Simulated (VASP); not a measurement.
## TiAl3: pressure against volume, fitted and tested on a withheld row

System: TiAl3, 1 Ti and 3 Al in the cell, space group I4/mmm. From the study “A VASP study of TiAl3 (PBE + D4): structure first, properties next”.

Method: PBE with D4; plane waves and PAW (Ti_sv, Al) (VASP 6.6.1). Settings shared by all rows: PAW datasets (Ti_sv, Al), PAW release PBE 64, 8×8×8 k-mesh, ENCUT 400 eV, ISMEAR -1, SIGMA 0.05 eV. With an odd electron count and no spin the cell is a metal by construction. No search among competing phases was made, and a listed structure need not be the one stable at ambient conditions. All values are for a static lattice at zero temperature.

Each row is one run; the cell is scaled evenly and the fractional positions agree within 0.0002.

The table, with one value held back:

| volume (Å³/atom) | pressure (GPa) |
| --- | --- |
| 14.499 | 7.90 |
| 14.808 | 4.98 |
| 15.116 | 2.34 |
| 15.425 | -0.04 |
| 15.733 | -2.20 |
| 16.042 | ? |
| 16.35 | -5.91 |

Fit the rows given and predict the pressure at volume = 16.042 Å³/atom.

**Law.** The bulk modulus is B = −dP/d ln V, and it changes with volume, so the pressure is fitted as a parabola in u = ln(V/15.425). In symbols, P = c0 + c1 u + c2 u², with pressure in GPa.

**Fit.** Least squares on 6 rows gives c0 = -0.047532, c1 = -113.979 and c2 = 230.19.

| volume (Å³/atom) | u | computed | fit | computed − fit |
| --- | --- | --- | --- | --- |
| 14.499 | -0.06191 | 7.90 | 7.891 | 0.009 |
| 14.808 | -0.040822 | 4.98 | 4.989 | -0.009 |
| 15.116 | -0.020236 | 2.34 | 2.353 | -0.013 |
| 15.425 | 0 | -0.04 | -0.048 | 0.008 |
| 15.733 | 0.019771 | -2.20 | -2.211 | 0.011 |
| 16.35 | 0.058238 | -5.91 | -5.905 | -0.005 |

At V = 15.425, where u = 0, the slope gives B = −dP/d ln V = 114 GPa. The fit crosses zero pressure at u = -4.2e-4, V = 15.42 Å³/atom.

Shape and fractional positions are held, so this modulus can lie above that of a cell free to relax.

**Prediction.** At volume = 16.042 Å³/atom, u = 0.039221, so the law predicts -4.164 GPa. The computed value is -4.15 GPa, 0.014 above the prediction (0.3 % of it). The row lies between fitted rows, so this is an interpolation. The miss is 1.5 times the rms residual of the fit, 0.009.

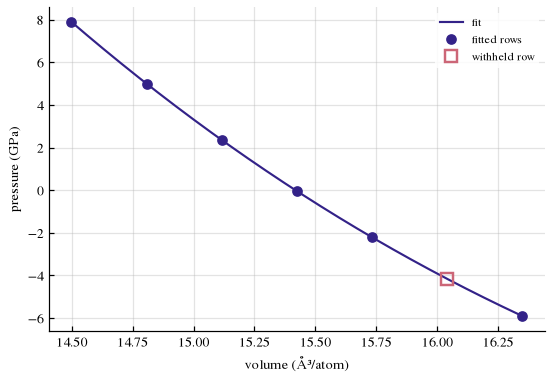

The rows, the fitted law and the withheld row.

Measured cost of this study's runs, whether or not they are used above (VASP, SCF, PBE+D4, TiAl3, 4 atoms, k-mesh 8×8×8, cutoff 400 eV): 7 runs, 64 s to 1.8 min each, on 2 MPI ranks of AMD EPYC 7R43 (Zen 3), shared host.

[Hosts, paths, dates, database ids (printed as entryN), source tags and the programs' standing remarks are cut or masked in the printed files.]

[A measured line is paired with the nearest computed mode of its activity, which favours agreement.]

[In band tables of VASP the shares of atoms and orbitals are scaled to a sum of 1 inside the atoms' spheres.]
